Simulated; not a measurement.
# NaVGe₂O₆: contact shifts fall as the crystal warms

NaVGe₂O₆ (space group C2/c, No. 15). Each V ion has spin 1; the little of its spin density that sits at the other nuclei shifts their NMR lines. That density was computed with PBEsol (U = 3.25 eV on V), relaxed atoms and all moments parallel, and scaled down to the polarisation that a field gives above the ordering temperature, as S(S + 1)/(T − θ), with θ set to zero, which leaves the size of the shifts rough.

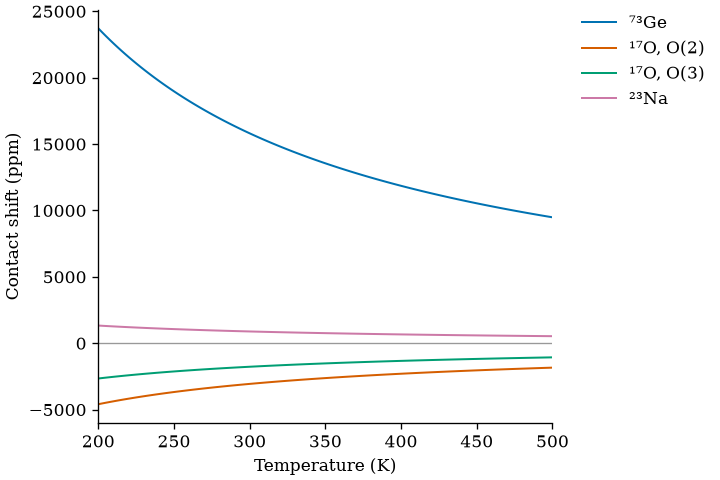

Of the nuclei drawn, Ge shifts most, from 21600 ppm at 220 K to 9880 ppm at 480 K. Nearest V atoms: two at 2.07 Å from O(2); one at 1.95 Å from O(3). That doubling the temperature halves each shift follows from θ = 0 (Curie's law). Where the shift is negative, as on O(2) and O(3), the spin density at the nucleus points against the moments. A line that moves so with temperature is how one tells a paramagnetic shift from an ordinary chemical shift, which hardly moves. Orbital shifts and those from an anisotropic g aren't included. The moment is taken as spin alone, though V in this state can carry an orbital part.

The run (SCF and fields at the nuclei, PBEsol+U, spin-polarised, NaVGe2O6, 20 atoms, k-mesh 4×4×4, cutoff 420 eV) took 26 s on 8 threads of AMD EPYC 7B13 (Zen 3), shared host.
